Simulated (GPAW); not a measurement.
Consider Te on a Se site in CdIn2Se4.

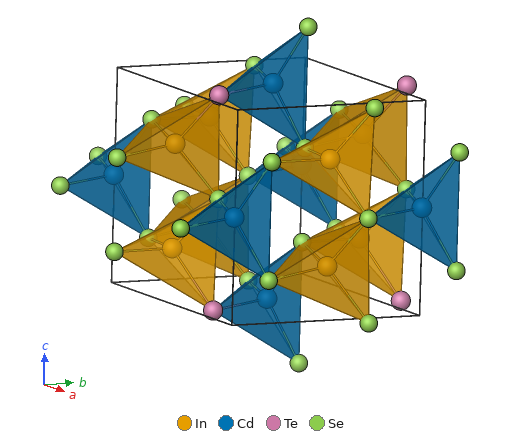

The structure (indium orange, cadmium blue, tellurium pink, selenium green). Some periodic images of atoms are drawn too.

```xyz
14
Lattice="-2.9196 2.9196 5.9944 2.9196 -2.9196 5.9944 5.8393 5.8393 0.0000" Properties=species:S:1:pos:R:3 pbc="T T T"
In    0.0121    2.9207    8.9838
In    5.8046    2.8838    8.9543
In    2.9700    0.0478    8.9482
In    2.9193    5.8280    8.9829
Cd    0.0518   -0.0426    6.0319
Cd    2.9311    2.9105   11.9560
Te   -1.6938    1.7115    4.7181
Se    4.2179    1.6234    4.6132
Se    1.6413    1.6511    7.3559
Se    4.5343    4.5223    1.3756
Se    7.4706    4.2079    4.5952
Se    1.6505    4.2018    4.6178
Se    1.3190    1.3070    1.3745
Se    4.1992    4.2056    7.3567
```

Absorber: atom 7, with 2 In at 2.78 Å and 1 Cd at 2.80 Å (pyramidal; the defect atom itself). Method: GPAW, PBE, excited-electron core hole (neutral cell), 14-atom cell with 7.3 Å between holes, 2×2×2 k points, dipole transitions, Gaussian full width 9.89 eV.

Q: Predict the near-edge structure at the Te K edge.

Main maxima up to 22 eV above the zero (height): 7.4 eV (1.07). A K edge sees empty p states on the absorber. 

The Te K spectrum (energy from the bottom of the conduction band, which holds the excited electron; intensity scaled to a mean of 1 over the first 20 eV):

```csv
E (eV),isotropic,ε ∥ x,ε ∥ z
-2.0,0.38,0.36,0.41
-0.5,0.55,0.53,0.58
1.0,0.72,0.70,0.76
2.5,0.87,0.85,0.91
4.0,0.98,0.97,1.01
5.5,1.05,1.04,1.06
7.0,1.07,1.06,1.07
8.5,1.06,1.07,1.06
10.0,1.05,1.05,1.04
11.5,1.04,1.04,1.03
13.0,1.03,1.03,1.03
14.5,1.03,1.03,1.03
16.0,1.04,1.03,1.04
17.5,1.05,1.04,1.05
19.0,1.06,1.06,1.06
20.5,1.07,1.07,1.07
22.0,1.08,1.08,1.08
23.5,1.09,1.09,1.08
25.0,1.08,1.08,1.08
26.5,1.06,1.05,1.06
```

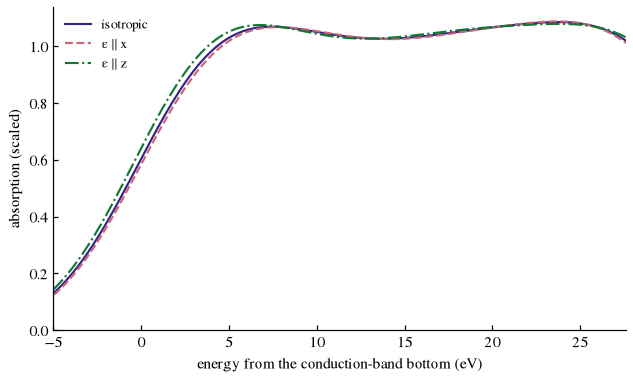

The Te K edge.

The script folds with a Gaussian, whereas the core hole's own line is a Lorentzian, so the onset is too steep and the first peak too high. In so small a cell the defects form an ordered array, and no site is far from one.

Run times and hardware (GPAW, PBE, Cd2In4TeSe7, 14 atoms, k-mesh 2×2×2, cutoff 400 eV), all on 4 MPI ranks of Arm Neoverse V1, shared host:

| run | spectrum's k-mesh | empty bands | core hole | wall time |
| --- | --- | --- | --- | --- |
| SCF | – | – | – | 45 s |
| core-level spectrum | 2×2×2 | 191 | XCH | 2.5 min |

[Banner, clock and machine lines of the logs are left out without a mark of their own.]

[Logs are printed without paths, hosts, clocks, repeated set-up lines and the standing remarks that a program may print on its own settings, such as how far it seeks lower states.]

[Hosts, paths, dates, database ids (printed as entryN), source tags and the programs' standing remarks are cut or masked in the printed files.]

[Lists of maxima count a maximum above −3 eV only where it reaches 4 % of the highest in the window and stands out from its surroundings by 2 % of it (1.5 % where it reaches 55 %); shoulders and weaker maxima are passed over, and of the rest the first, up to two pre-edge ones and the few strongest are named.]
